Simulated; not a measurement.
# NaF (Fm-3m):H_F, thermodynamic levels from a 54-atom cell

Wanted: the transition levels of a hydrogen on a lattice site in NaF (Fm-3m), from a cell of 54 host atoms with 1 F taken out and 1 H put in.

Method: place-levels on HSE06 runs: charge-transition levels and formation energies with image-charge correction and potential alignment at the atomic sites.

## 1. The structure

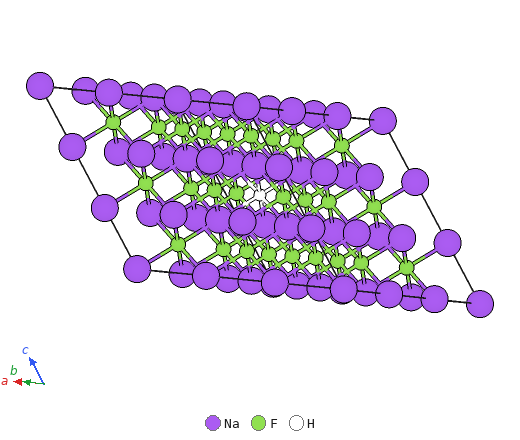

Start, viewed from a free direction; sodium purple, fluorine green, hydrogen white. Bonds to atoms that aren't drawn are left out. Some periodic images of atoms are drawn too.

The cell holds 54 atoms: 27 Na, 26 F and 1 H. Cell: a = 9.816 Å, b = 9.816 Å, c = 9.816 Å, α = 60.0°, β = 60.0°, γ = 60.0°. It derives from NaF (space group Fm-3m). Nearest the centre at fractional (0.500, 0.500, 0.500): H28 at 0.00 Å, Na51 at 2.31 Å, Na47 at 2.31 Å, Na35 at 2.31 Å, Na29 at 2.31 Å, Na45 at 2.31 Å, Na33 at 2.31 Å, F26 at 3.27 Å.

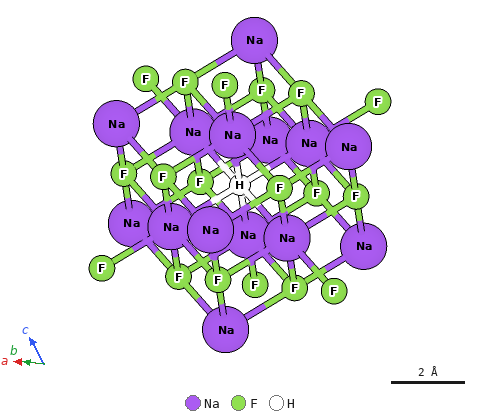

The atoms within 5 Å of the centre.

Structure file:

```xyz
54
Lattice="0.0000 6.9412 6.9412 6.9412 0.0000 6.9412 6.9412 6.9412 0.0000" Properties=species:S:1:pos:R:3 pbc="T T T"
Na    0.0000    0.0000    0.0000
F     2.3137    2.3137    2.3137
Na    2.3137    2.3137    0.0000
F     4.6275    4.6275    2.3137
Na    4.6275    4.6275    0.0000
F     6.9412    6.9412    2.3137
Na    2.3137    0.0000    2.3137
F     4.6275    2.3137    4.6275
Na    4.6275    2.3137    2.3137
F     6.9412    4.6275    4.6275
Na    6.9412    4.6275    2.3137
F     9.2550    6.9412    4.6275
Na    4.6275    0.0000    4.6275
F     6.9412    2.3137    6.9412
Na    6.9412    2.3137    4.6275
F     9.2550    4.6275    6.9412
Na    9.2550    4.6275    4.6275
F    11.5687    6.9412    6.9412
Na    0.0000    2.3137    2.3137
F     2.3137    4.6275    4.6275
Na    2.3137    4.6275    2.3137
F     4.6275    6.9412    4.6275
Na    4.6275    6.9412    2.3137
F     6.9412    9.2550    4.6275
Na    2.3137    2.3137    4.6275
F     4.6275    4.6275    6.9412
Na    4.6275    4.6275    4.6275
H     6.9412    6.9412    6.9412
Na    6.9412    6.9412    4.6275
F     9.2550    9.2550    6.9412
Na    4.6275    2.3137    6.9412
F     6.9412    4.6275    9.2550
Na    6.9412    4.6275    6.9412
F     9.2550    6.9412    9.2550
Na    9.2550    6.9412    6.9412
F    11.5687    9.2550    9.2550
Na    0.0000    4.6275    4.6275
F     2.3137    6.9412    6.9412
Na    2.3137    6.9412    4.6275
F     4.6275    9.2550    6.9412
Na    4.6275    9.2550    4.6275
F     6.9412   11.5687    6.9412
Na    2.3137    4.6275    6.9412
F     4.6275    6.9412    9.2550
Na    4.6275    6.9412    6.9412
F     6.9412    9.2550    9.2550
Na    6.9412    9.2550    6.9412
F     9.2550   11.5687    9.2550
Na    4.6275    4.6275    9.2550
F     6.9412    6.9412   11.5687
Na    6.9412    6.9412    9.2550
F     9.2550    9.2550   11.5687
Na    9.2550    9.2550    9.2550
F    11.5687   11.5687   11.5687
```

Known beforehand: the electronic dielectric constant, 1.90, and the static one, 5.29, computed on the host (DFPT, PBEsol).

The cell's shortest repeat is 9.8 Å.

## 2. What was run first

Levels follow from differences of total energies between charge states, each relaxed by itself.

Each atom starts 0.05 Å or so off its site in a random direction: a symmetric start keeps its symmetry, and would miss off-centre moves and Jahn–Teller distortions. Forces are taken at one point at (¼, ¼, ¼). The cell holds 1 electron more than the neutral one, with a uniform background that keeps it neutral on the whole. The electron count is odd, so at least one spin is unpaired; this run locks the moment at 1 μB.

One of the inputs; charge, spin and start change from state to state.

The input, qm1_M1.relax/input.yaml:

```yaml
crystal:
  lattice:
    - [0.0, 2.31374787, 2.31374787]
    - [2.31374787, 0.0, 2.31374787]
    - [2.31374787, 2.31374787, 0.0]
  atoms:
    - { symbol: Na, position: [0.0, 0.0, 0.0] }
    - { symbol: F, position: [0.5, 0.5, 0.5] }
  supercell: [3, 3, 3]
  defects: [{ substitution: { at: 27, symbol: H } }]
total_charge: -1
basis:
  ecutwfc: 420
  xc_grid: 2
hamiltonian:
  xc: pbesol
kpoints:
  mp_grid: { grid: [1, 1, 1], shift: [0.25, 0.25, 0.25] }
magnetization:
  spin_polarized: true
  initial_magnetization: 1
  spin_locking: { lock_magnetization: hard }
scf:
  occupations: { method: fixed }
  max_iter: 100
output:
  forces: true
  charged_corrections:
    epsilon: 1.9
    static_epsilon: 5.29
    defect_position: [0.5, 0.5, 0.5]
relax:
  f_tol: 0.02
  max_steps: 60
  random_displacement: { amplitude: 0.05, seed: 7057 }
checkpoint:
  write: "../qm1_M1.relax.run"
  compress: false
  write_wavefunctions: true
  write_every: 100000
```

Run with:

```bash
$ dft run input.yaml --threads 32 --pin off --max-ram 84787MiB --backend cuda --events-out ev --progress --plain --runs-dir out --max-vram 78GiB
```

Exact exchange opens the gap and lessens the self-interaction that spreads bound carriers; this run is a single point that starts from the saved hybrid relaxation.

The run of this state that the levels use, under HSE06:

The input, qm1_M1.hybq/input.yaml:

```yaml
crystal:
  checkpoint: "../qm1_M1.hrelax.run"
  host: checkpoint
total_charge: -1
basis:
  ecutwfc: 420
  xc_grid: 2
hamiltonian:
  xc: hse06
kpoints:
  mp_grid: { grid: [1, 1, 1], shift: [0.25, 0.25, 0.25] }
magnetization:
  spin_polarized: true
  initial_magnetization: 1
  spin_locking: { lock_magnetization: hard }
scf:
  occupations: { method: fixed }
  max_iter: 100
output:
  forces: true
  charged_corrections:
    epsilon: 1.9
    static_epsilon: 5.29
    defect_position: [0.5, 0.5, 0.5]
  eigenvalues: true
checkpoint:
  read: "../qm1_M1.hrelax.run"
  write: "../qm1_M1.hybq.run"
  compress: false
  write_wavefunctions: false
  write_every: 100000
```

Relaxations under PBEsol at one point at (¼, ¼, ¼); times on 1 × NVIDIA GB200 with 32 threads of Arm Neoverse V2, shared host:

| charge | moment (μB) | occupations | outcome | steps | largest displacement against the far atoms (Å) | time |
| --- | --- | --- | --- | --- | --- | --- |
| −1 | 1 | fixed | converged | 4 | 0.02 | 2.9 s |
| 0 | 0 | fixed | converged | 4 | 0.02 | 2.8 s |
| +1 | 1 | fixed | converged | 5 | 0.20 | 4.8 s |

Relaxations under HSE06 at the zone centre alone; times on 1 × NVIDIA GB200 with 32 threads of Arm Neoverse V2, shared host:

| charge | moment (μB) | occupations | outcome | steps | largest displacement against the far atoms (Å) | time |
| --- | --- | --- | --- | --- | --- | --- |
| −1 | 1 | fixed | converged | 1 | 0.02 | 5.2 s |
| 0 | 0 | fixed | converged | 1 | 0.02 | 3.7 s |
| +1 | 1 | fixed | converged | 2 | 0.20 | 8.4 s |

Single points under HSE06 at one point at (¼, ¼, ¼); times on 1 × NVIDIA GB200 with 32 threads of Arm Neoverse V2, shared host:

| charge | moment (μB) | occupations | outcome | time |
| --- | --- | --- | --- | --- |
| −1 | 1 | fixed | converged | 8.3 s |
| 0 | 0 | fixed | converged | 5.4 s |
| +1 | 1 | fixed | converged | 8.2 s |

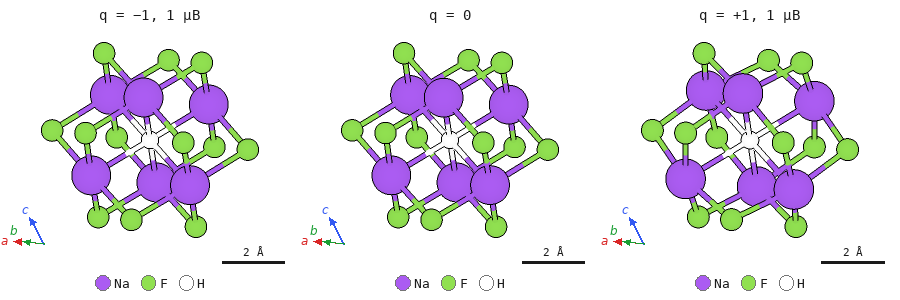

The structures near the centre after relaxation with HSE06, by charge.

Distances (Å) from H28 to the nearest atoms after relaxation with HSE06:

| charge | moment (μB) | 1. | 2. | 3. | 4. | 5. | 6. |
| --- | --- | --- | --- | --- | --- | --- | --- |
| −1 | 1 | Na 2.33 | Na 2.33 | Na 2.33 | Na 2.33 | Na 2.33 | Na 2.34 |
| 0 | 0 | Na 2.33 | Na 2.33 | Na 2.34 | Na 2.34 | Na 2.34 | Na 2.34 |
| +1 | 1 | Na 2.51 | Na 2.51 | Na 2.51 | Na 2.52 | Na 2.52 | Na 2.52 |

## 3. place-levels, HSE06, the zone centre alone

Exact exchange opens the gap and lessens the self-interaction that spreads bound carriers; this run is a single point that starts from the saved hybrid relaxation.

qm1_M1.hyb/input.yaml, as its differences from qm1_M1.hybq/input.yaml of step 2:

```diff
@@ -10,3 +10,3 @@
 kpoints:
-  mp_grid: { grid: [1, 1, 1], shift: [0.25, 0.25, 0.25] }
+  mp_grid: { grid: [1, 1, 1] }
 magnetization:
@@ -25,5 +25,7 @@
   eigenvalues: true
+  eigenstates: { localisation: true }
+  efg: {}
 checkpoint:
   read: "../qm1_M1.hrelax.run"
-  write: "../qm1_M1.hybq.run"
+  write: "../qm1_M1.hyb.run"
   compress: false
```

Elapsed: 7.2 s, on 1 × NVIDIA GB200 with 32 threads of Arm Neoverse V2, shared host; peak memory 1.7 GiB; 67 s of CPU time.

The input, levels.hyb.yaml:

```yaml
host:
  run: host.hyb.run
states: [qm1_M1.hyb.run, q0.hyb.run, qp1_M1.hyb.run]
geometry_from:
  qm1_M1.hyb.run: qm1_M1.hrelax.run
  q0.hyb.run: q0.hrelax.run
  qp1_M1.hyb.run: qp1_M1.hrelax.run
chemical_potentials:
  F:
    energy: -805.249335
    dataset: <sha256 of the dataset>
  H:
    energy: -15.897708
    dataset: "<sha256 of the dataset>"
```

Run with:

```bash
$ dft place-levels levels.hyb.yaml -- --threads 32 --pin off --max-ram 84787MiB
```

Numbers of over 12 decimals in the logs are rounded to 6 here.

The log of the run:

```text
(+1/0) 2.638 eV above the valence edge, 5.872 eV under the conduction edge
(0/-1) 8.569 eV above the valence edge (+8.829 eV without the band-filling correction), in the conduction band
formation energy of charge +1: +2.540 eV with the Fermi level at the valence edge
formation energy of charge 0: +5.178 eV with the Fermi level at the valence edge
formation energy of charge -1: +13.746 eV with the Fermi level at the valence edge
  edges by hse06, gap 8.509 eV; the host is sampled to repeats of 9.82 Å
[... the lines on each state left out ...]
```

Elapsed: 0.16 s, on 32 threads.

Under HSE06 the gap is 8.51 eV, (+1/0) 2.64, (0/−1) 8.57 (outside the gap) (with band filling) eV.

## 4. place-levels, HSE06, one point at (¼, ¼, ¼)

A charged cell interacts with its images and the background, and its potential has another zero than the host's. place-levels removes the first by a point-charge model, screened by the static dielectric constant since the ions have relaxed around the charge, and the second by comparing potentials at atoms far from the defect.

The host is a run of the defect-free crystal in the same cutoffs, grids and k-points, so that basis and sampling errors cancel in part in the differences. The host is run in a cell of 2 atoms on a matching mesh. Its band edges are searched through the zone by a band path, so the gap is smaller than, or equal to, that on the mesh. Chemical potentials are energies per atom of F (F2 molecule) and H (H2 molecule), run with the same functional and cutoff.

The input, levels.hybq.yaml:

```yaml
host:
  run: host.hybq.run
states: [qm1_M1.hybq.run, q0.hybq.run, qp1_M1.hybq.run]
geometry_from:
  qm1_M1.hybq.run: qm1_M1.hrelax.run
  q0.hybq.run: q0.hrelax.run
  qp1_M1.hybq.run: qp1_M1.hrelax.run
chemical_potentials:
  F:
    energy: -805.249335
    dataset: <sha256 of the dataset>
  H:
    energy: -15.897708
    dataset: "<sha256 of the dataset>"
```

Run with:

```bash
$ dft place-levels levels.hybq.yaml -- --threads 32 --pin off --max-ram 84787MiB
```

The log of the run:

```text
[... repeated set-up lines and file paths are left out, and long positions are rounded to six places ...]
(+1/0) 2.655 eV above the valence edge, 5.849 eV under the conduction edge
[...]
formation energy of charge +1: +2.548 eV with the Fermi level at the valence edge
formation energy of charge 0: +5.203 eV with the Fermi level at the valence edge
formation energy of charge -1: +13.765 eV with the Fermi level at the valence edge
  edges by hse06, gap 8.504 eV; the host is sampled to repeats of 9.82 Å
  the defect's cells are sampled to repeats of 9.82 Å, like sampling
  charge +1: -61238.1815 eV with its correction of +0.365 eV, at epsilon 5.29, aligned at sites: -0.0846 eV, mean over 21 atomic sites at or beyond 4.91 Å from the defect at [0.5000, 0.5000, 0.5000], with -0.000000 for the charge's moments and without [...]
  charge 0: +0.000 eV for its dipole among its images, +0.000 omitted
  charge -1: -61227.7597 eV with its correction of +0.399 eV, at epsilon 5.29, aligned at sites: +0.0504 eV, mean over 21 atomic sites at or beyond 4.91 Å from the defect at [0.5000, 0.5000, 0.5000], with +0.000000 for the charge's moments and without [...]
  of the host: a hybrid's levels can ripple along a path where its exchange mesh is coarse, and an extremum then takes the crest, of which none of its warnings tells: converge the edges in the exchange mesh (kpoints.mp_grid)
  of states[2] (qp1_M1.hybq.run): how wide its charge is, is not read beside other atoms or cores, and a band state would take no correction. [...]
  of states[1] (q0.hybq.run): its alignment with the host at atomic sites is doubtful: the cell is too small to show whether the defect's potential has decayed: take a larger one
  of states[0] (qm1_M1.hybq.run): how wide its charge is, is not read beside other atoms or cores, and a band state would take no correction. [...]
```

Elapsed: 0.14 s, on 32 threads.

Under HSE06 the gap is 8.50 eV, (+1/0) 2.66, (0/−1) 8.56 (outside the gap) (with band filling) eV; the stage before (HSE06, at other k-points) gave a gap of 8.51 eV and levels within 0.02 eV of these.

Levels between the charges placed, in eV above the valence top:

|  | gap (eV) | (+1/0) | (0/−1) |
| --- | --- | --- | --- |
| HSE06 | 8.50 | 2.66 | 8.56 |

Corrections by state:

| charge | moment (μB) | image terms and alignment (eV) | band filling (eV) | ε used | over the lowest of its charge, as the program ranks them, band filling apart (eV) |
| --- | --- | --- | --- | --- | --- |
| +1 | 1.0 | 0.365 | - | 5.29 | 0.000 |
| 0 | 0.0 | 0.000 | - | - | 0.000 |
| −1 | 1.0 | 0.399 | -0.468 | 5.29 | 0.000 |

From the program's caveats on the states, each cut to its opening words:

- charge +1 (1 μB), −1 (1 μB): how wide its charge is, is not read beside other atoms or cores, and a band state would take no correction
- charge +1 (1 μB), 0, −1 (1 μB): its alignment with the host at atomic sites is doubtful: the cell is too small to show whether the defect's potential has decayed: take a larger one
- charge +1 (1 μB), −1 (1 μB): flagged: stability check not made
- charge −1 (1 μB): a band-filling correction moves a carrier to the host's band edge, which changes its energy by -0.468 eV
- charge −1 (1 μB): flagged: gap may close across zone

Chemical potentials of the elements' reference phases, run alike. Formation energy by charge state (elemental references; gap 8.50 eV):

| charge | at valence top (eV) | at conduction bottom (eV) | correction included (eV) |
| --- | --- | --- | --- |
| +1 | 2.55 | 11.05 | 0.36 |
| 0 | 5.20 | 5.20 | 0.00 |
| −1 | 13.77 | 5.26 | -0.07 |

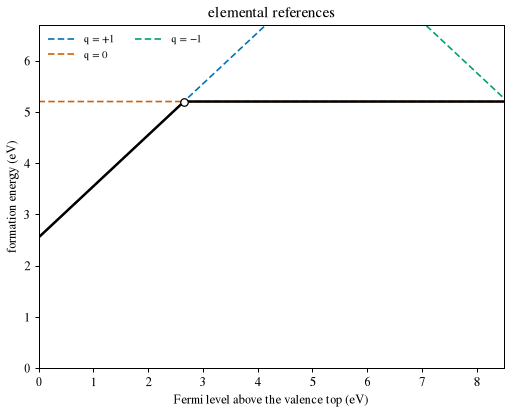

Formation energy against Fermi level; the thick line follows the lowest charge state and circles mark the transition levels.

The charge transition levels (eV, zero at the valence-band top of the host):

|  | conduction bottom | valence top |
| --- | --- | --- |
| H_F | 8.50 | 0.00 |

|  | level | energy (eV) |
| --- | --- | --- |
| H_F | (+1/0) | 2.66 |
| H_F | (0/−1) | 8.56 |

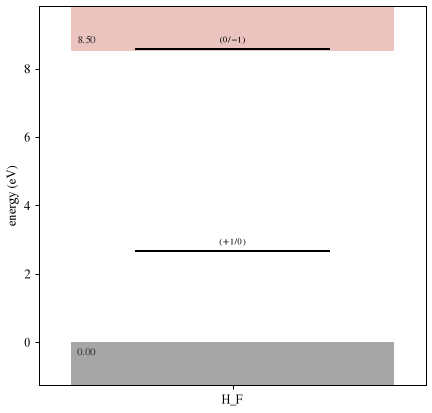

Charge transition levels. Shaded: valence and conduction bands.

## 5. Another choice

In this try the input is made faulty on purpose, to show what that does.

A choice is tested by changing it alone.

levels.hybq.try.yaml is levels.hybq.yaml with these lines changed:

```diff
+epsilon: 1.9
+static_epsilon: 1.9
```

Run with:

```bash
$ dft place-levels levels.hybq.try.yaml -- --threads 32 --pin off --max-ram 84787MiB
```

The log of the run:

```text
(+1/0) 2.117 eV above the valence edge, 6.387 eV under the conduction edge
[...]
formation energy of charge +1: +3.085 eV with the Fermi level at the valence edge
formation energy of charge 0: +5.203 eV with the Fermi level at the valence edge
formation energy of charge -1: +13.765 eV with the Fermi level at the valence edge
  edges by hse06, gap 8.504 eV; the host is sampled to repeats of 9.82 Å
[... the lines on each state left out ...]
```

Run time: 0.13 s. Hardware: 32 threads of Arm Neoverse V2, shared host.

The change: the electronic dielectric constant for relaxed ions.

Levels in eV above the valence top; the changed ones are not the defect's:

|  | gap (eV) | (+1/0) | (0/−1) |
| --- | --- | --- | --- |
| changed | 8.50 | 2.12 | 8.56 |
| as set up | 8.50 | 2.66 | 8.56 |

The largest shift is 0.54 eV, band-filling terms included.

## 6. Levels against the band edges, PBE0 form with 0.526 exact exchange

PBE0 form with 0.526 exact exchange on the same structure is run to see how far the result rests on the functional.

qm1_M1.hyb2/input.yaml, as its differences from qm1_M1.hyb/input.yaml of step 3:

```diff
@@ -8,3 +8,3 @@
 hamiltonian:
-  xc: hse06
+  xc: { preset: pbe0, exx: 0.526 }
 kpoints:
@@ -25,7 +25,5 @@
   eigenvalues: true
-  eigenstates: { localisation: true }
-  efg: {}
 checkpoint:
   read: "../qm1_M1.hrelax.run"
-  write: "../qm1_M1.hyb.run"
+  write: "../qm1_M1.hyb2.run"
   compress: false
```

Run time: 6.9 s. Hardware: 1 × NVIDIA GB200 with 32 threads; peak memory 1.6 GiB; 16 s of CPU time.

The input, levels.hyb2.yaml:

```yaml
host:
  run: host.hyb2.run
states: [qm1_M1.hyb2.run, q0.hyb2.run, qp1_M1.hyb2.run]
geometry_from:
  qm1_M1.hyb2.run: qm1_M1.hrelax.run
  q0.hyb2.run: q0.hrelax.run
  qp1_M1.hyb2.run: qp1_M1.hrelax.run
```

Run with:

```bash
$ dft place-levels levels.hyb2.yaml -- --threads 32 --pin off --max-ram 84787MiB
```

The log of the run:

```text
(+1/0) 5.322 eV above the valence edge, 7.311 eV under the conduction edge
(0/-1) 12.062 eV above the valence edge, 0.571 eV under the conduction edge
  edges by {"exchange":"pbe","correlation":"pbe","exx":{"coeff":0.526,"omega":null}}, gap 12.633 eV; the host is sampled to repeats of 9.82 Å
[... the lines on each state left out ...]
```

Wall time 0.15 s (32 threads).

Under PBE0 form with 0.526 exact exchange the gap is 12.63 eV, (+1/0) 5.32, (0/−1) 12.06 eV.

## 7. Cost and result

Levels between neighbouring charges, in eV above each run's own valence top:

|  | gap (eV) | (+1/0) | (0/−1) | GPU time a state at this stage (restarts are quicker than cold starts) |
| --- | --- | --- | --- | --- |
| HSE06, zone centre alone | 8.51 | 2.64 | 8.57 | 6.1 s |
| HSE06, (¼, ¼, ¼) | 8.50 | 2.66 | 8.56 | 7.3 s |
| PBE0 form with 0.526 exact exchange on HSE06 structures, zone centre alone | 12.63 | 5.32 | 12.06 | 6.5 s |

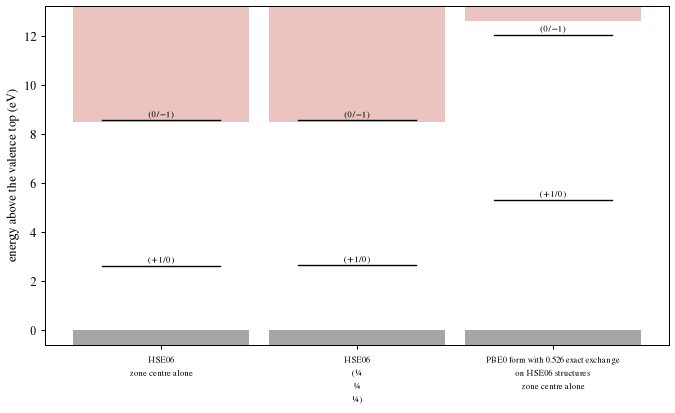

Levels between stable charges at each rung, each against its own band edges (shaded).

## 8. Results

```json
{
 "gap of the host": "8.50 eV (HSE06)",
 "level (plus 1/0)": "2.66 eV above the valence top",
 "level (0/minus 1)": "8.56 eV above the valence top, past the conduction bottom (9.03 eV above the valence top without the band-filling term)",
 "lowest of the charges placed, just above the valence top (0.02 eV)": "+1",
 "lowest of the charges placed, just below the conduction bottom (0.02 eV)": "0",
 "lowest formation energy at mid-gap of the charges run, elemental references": "5.20 eV"
}
```

What this shows: Of the charges placed (−1, 0 and +1), the lowest changes at 2.66 eV (+1/0) above the valence top, in a gap of 8.50 eV. Charges above +1 were not placed, so these runs say nothing of levels that involve them. States placed: +1 at 1 μB; 0 at 0 μB; −1 at 1 μB. Other spin states or structures, where not listed, weren't placed. The program finds carriers beyond a band edge of the host and adds a band-filling term at charge −1 (-0.47 eV); steps to such a charge show no bound level, and a defect level inside a band would be read the same way. H is taken at its element; compounds, which aren't counted here, bound the chemical potentials and would shift these formation energies. The program doubts the alignment of potentials for at least one state, a sign that the cell is small. Keep in mind: one k-point off the zone centre stands for the whole zone; where a gas molecule sets a chemical potential or the host's formation energy, its binding is uncorrected.

[Logs are printed without paths, hosts, clocks, repeated set-up lines and the standing remarks that a program may print on its own settings, such as how far it seeks lower states.]

[Hosts, paths, dates, database ids (printed as entryN), source tags and the programs' standing remarks are cut or masked in the printed files.]

[Where a table of states has a column of steps, it counts the stored structures, which are thinned; the runs took as many ionic steps or more.]

[A defect's name tells the site on which it was built; relaxed atoms can leave that site.]

[For some hosts the program warned that the k-mesh of the response run may be too coarse for force constants and the static dielectric constant; such warnings are not shown here.]
